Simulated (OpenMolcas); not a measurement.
# Multiconfigurational calculation for Cu³⁺

Cu³⁺, among 3 point charges of −2 e at 2.26 Å, trigonal planar (D3h), whose field is part of the energies. Computed at this level: state-averaged SS-CASPT2, IPEA shift 0.25, imaginary shift 0.1 hartree, closed shells 3s 3p correlated, active space 8 electrons in the shell 3d, basis ANO-RCC-VDZP, DKH2 scalar Hamiltonian, spin-orbit coupling by RASSI with atomic mean-field integrals (OpenMolcas).

### Input file
```
&GATEWAY
Coord
1

Cu 0.0 0.0 0.0
Basis=ANO-RCC-VDZP
Group=NoSym
NoMove
AngMom=0.0 0.0 0.0
AMFI
XField
3 Angstrom 0
2.260000 0.000000 0.000000 -2.000000
-1.130000 1.957217 0.000000 -2.000000
-1.130000 -1.957217 0.000000 -2.000000
&SEWARD
&RASSCF
FileOrb=start.orb
Symmetry=1
Spin=3
nActEl=8 0 0
Inactive=9
Ras2=5
CIRoot=10 10 1
SDav=10
CIMx=300
Iter=120 100
PrWF=0.3
OrbListing=Nothing
MaxOrb=0
>>> COPY $Project.JobIph JOB001
&RASSCF
FileOrb=start.orb
Symmetry=1
Spin=1
nActEl=8 0 0
Inactive=9
Ras2=5
CIRoot=15 15 1
SDav=15
CIMx=300
Iter=120 100
PrWF=0.3
OrbListing=Nothing
MaxOrb=0
>>> COPY $Project.JobIph JOB002
&RASSI
NrOfJobIphs=2 10 15
1 2 3 4 5 6 7 8 9 10
1 2 3 4 5 6 7 8 9 10 11 12 13 14 15
IphNames
JOB001
JOB002
EJob
SpinOrbit
DIPRint=1.0
SOCoupling=1000.0
Subsets=2
Property=9
'ANGMOM' 1 'ANGMOM' 2 'ANGMOM' 3 'MLTPL  1' 1 'MLTPL  1' 2 'MLTPL  1' 3
'AMFI' 1 'AMFI' 2 'AMFI' 3
SOProperty=3
'ANGMOM' 1 'ANGMOM' 2 'ANGMOM' 3
>>> COPY JOB001 $Project.JobIph
&CASPT2
Multistate=10 1 2 3 4 5 6 7 8 9 10
NoMult
Frozen=5
IPEA=0.25
Imaginary=0.1
MaxIter=60
WThr=0.0 0.3 0.05
PrWF=0.5
NoMix
>>> COPY JOB002 $Project.JobIph
&CASPT2
Multistate=15 1 2 3 4 5 6 7 8 9 10 11 12 13 14 15
NoMult
Frozen=5
IPEA=0.25
Imaginary=0.1
MaxIter=60
WThr=0.0 0.3 0.05
PrWF=0.5
NoMix
```

The file start.orb holds starting orbitals from an earlier step. A driver script formed the levels outside the program, from RASSI's spin-orbit matrix and the CASPT2 energies (for multi-state variants, the effective Hamiltonian), averaged over the components of each term or state. The log and the time are those of the CASPT2 step.

Run as:
```bash
OMP_NUM_THREADS=1 MOLCAS_MEM=1689 MOLCAS_PROJECT=a pymolcas a.inp > a.log  # once for each step of the input, in one work folder
```

### Log (extracts)
```
--- CASPT2 ---
Orbital specifications:
      -----------------------

      Symmetry species                           1
                                                 a
      Frozen orbitals                            5
      Inactive orbitals                          4
      Active orbitals                            5
      Secondary orbitals                        20
      Deleted orbitals                           0
      Number of basis functions                 34
Type of calculation                        SS-CASPT2
      Fock operator                              state-specific
      IPEA shift                                 0.25
      Real shift                                 0.00
      Imaginary shift                            0.10
      The input orbitals will be transformed to quasi-canonical
Reference energy:       -1655.1343995639
      E2 (Non-variational):      -0.4189518197
      Shift correction:          -0.0000801080
      E2 (Variational):          -0.4190319277
      Total energy:           -1655.5534314916
      Residual norm:              0.0000000651
      Reference weight:           0.94942
      Contributions to the CASPT2 correlation energy
      Active & Virtual Only:         -0.2036314906
      One Inactive Excited:          -0.1661337776
      Two Inactive Excited:          -0.0491865515
Reference energy:       -1655.1343980083
      E2 (Non-variational):      -0.4189516810
      Shift correction:          -0.0000801101
      E2 (Variational):          -0.4190317911
      Total energy:           -1655.5534297994
      Residual norm:              0.0000000651
      Reference weight:           0.94942
      Contributions to the CASPT2 correlation energy
      Active & Virtual Only:         -0.2036315191
      One Inactive Excited:          -0.1661335918
      Two Inactive Excited:          -0.0491865700
::    CASPT2 Root  1     Total energy:  -1655.55343149
::    CASPT2 Root  2     Total energy:  -1655.55342980
::    CASPT2 Root  3     Total energy:  -1655.54361336
::    CASPT2 Root  4     Total energy:  -1655.54358748
::    CASPT2 Root  5     Total energy:  -1655.54455755
::    CASPT2 Root  6     Total energy:  -1655.54455750
::    CASPT2 Root  7     Total energy:  -1655.54402202
::    CASPT2 Root  8     Total energy:  -1655.47208604
::    CASPT2 Root  9     Total energy:  -1655.44592604
::    CASPT2 Root 10     Total energy:  -1655.44592609
--- CASPT2 ---
Orbital specifications:
      -----------------------

      Symmetry species                           1
                                                 a
      Frozen orbitals                            5
      Inactive orbitals                          4
      Active orbitals                            5
      Secondary orbitals                        20
      Deleted orbitals                           0
      Number of basis functions                 34
Type of calculation                        SS-CASPT2
      Fock operator                              state-specific
      IPEA shift                                 0.25
      Real shift                                 0.00
      Imaginary shift                            0.10
      The input orbitals will be transformed to quasi-canonical
Reference energy:       -1655.0542150289
      E2 (Non-variational):      -0.4326939460
      Shift correction:          -0.0000836276
      E2 (Variational):          -0.4327775736
      Total energy:           -1655.4869926025
      Residual norm:              0.0000000410
      Reference weight:           0.94735
      Contributions to the CASPT2 correlation energy
      Active & Virtual Only:         -0.2080808611
      One Inactive Excited:          -0.1673244948
      Two Inactive Excited:          -0.0572885901
Reference energy:       -1655.0492772515
      E2 (Non-variational):      -0.4322093222
      Shift correction:          -0.0000833962
      E2 (Variational):          -0.4322927184
      Total energy:           -1655.4815699699
      Residual norm:              0.0000000392
      Reference weight:           0.94743
      Contributions to the CASPT2 correlation energy
      Active & Virtual Only:         -0.2076656974
      One Inactive Excited:          -0.1674376577
      Two Inactive Excited:          -0.0571059671
::    CASPT2 Root  1     Total energy:  -1655.48699260
::    CASPT2 Root  2     Total energy:  -1655.48156997
::    CASPT2 Root  3     Total energy:  -1655.48156998
::    CASPT2 Root  4     Total energy:  -1655.47146733
::    CASPT2 Root  5     Total energy:  -1655.47152601
::    CASPT2 Root  6     Total energy:  -1655.44739136
::    CASPT2 Root  7     Total energy:  -1655.44737550
::    CASPT2 Root  8     Total energy:  -1655.43173344
::    CASPT2 Root  9     Total energy:  -1655.43172842
::    CASPT2 Root 10     Total energy:  -1655.41714105
::    CASPT2 Root 11     Total energy:  -1655.41700387
::    CASPT2 Root 12     Total energy:  -1655.40635284
::    CASPT2 Root 13     Total energy:  -1655.40635278
::    CASPT2 Root 14     Total energy:  -1655.40443920
::    CASPT2 Root 15     Total energy:  -1655.26708069
```

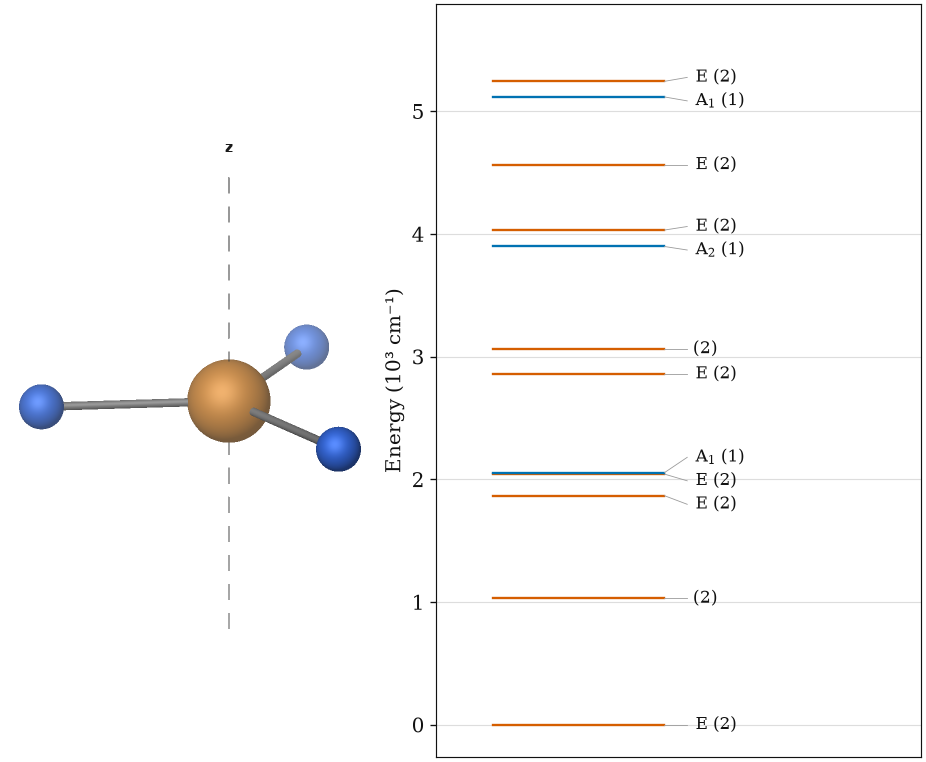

*Cu³⁺ (3d⁸) among 3 point charges of −2 e at 2.26 Å, arranged as: trigonal planar (D3h), with its levels. Labels give the representation in O, Td, D4 or D3 as the site allows (double group for half-integer spin) where it could be assigned and, in brackets, the degeneracy; spin-free states, where drawn, share the zero of the spin-orbit levels.*

The ground level is E, doubly degenerate, 100 % from states of spin multiplicity 3. Its principal g values are 0.00, 0.00 and 10.00, easy-axis. The next level lies at 1,030 cm⁻¹.

### Key numbers

- outcome: converged
- energy of the lowest spin-free term: −1655.55343 hartree
- energy of the lowest spin-orbit level: −1655.56012 hartree
- CASPT2 correlation energy: −0.4190 hartree
- largest spread among components of a term: 30.1 cm⁻¹
- lowest reference weight: 0.943
- hardware: 1 thread of Arm Neoverse V2, 24 GiB of memory available, shared host
- wall time: 1.9 s
- peak memory: 0.35 GiB

### Notes

Caveats: point charges lack covalency, field too small at true ligand charges.
